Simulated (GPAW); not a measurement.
# Band structure of RbCaH₃

RbCaH₃, cubic, space group Pm3̄m (No. 221); a = 4.547 Å. The bands below were computed with LDA in GPAW (a plane-wave cutoff of 600 eV). Dots are the computed points. Zero is the top of the valence band.

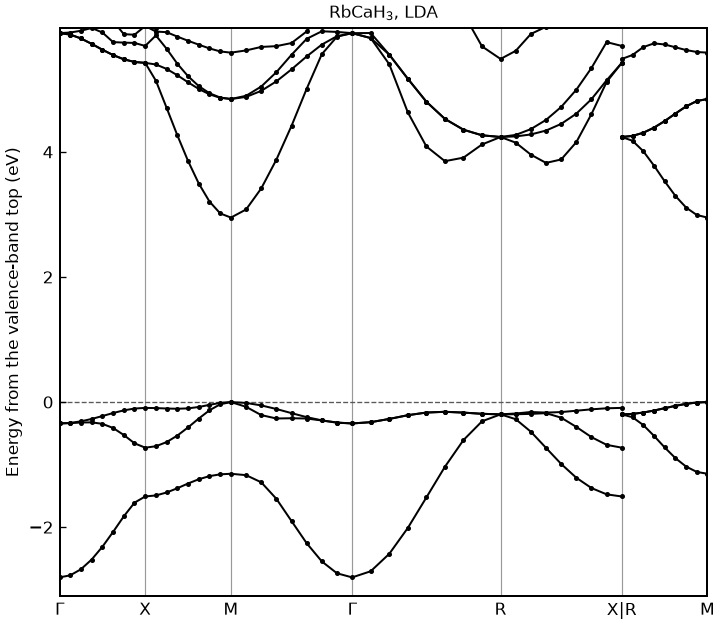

Both band edges lie at M on this path. The gap is 2.95 eV and direct on this path, to within 0.01 eV. The uppermost set of filled bands, three in number, spans 2.8 eV on these lines. LDA as a rule gives too small a gap, so the measured one is probably larger.

| point | highest filled (eV) | lowest empty (eV) | difference (eV) |
| --- | --- | --- | --- |
| Γ | −0.34 | 5.90 | 6.24 |
| X | −0.09 | 5.42 | 5.52 |
| M | 0.00 | 2.95 | 2.95 |
| R | −0.20 | 4.24 | 4.43 |

Measured cost of this study's runs, whether or not they are used above (GPAW, LDA, RbCaH3, 5 atoms, cutoff 600 eV), all on 4 MPI ranks of Arm Neoverse V1, shared host:

| run | k-mesh | wall time |
| --- | --- | --- |
| SCF | 6×6×6 | 11 s |
| bands | – | 20 s |

Each time is that of one step. Some steps read the files of earlier runs, which need not all be listed here.
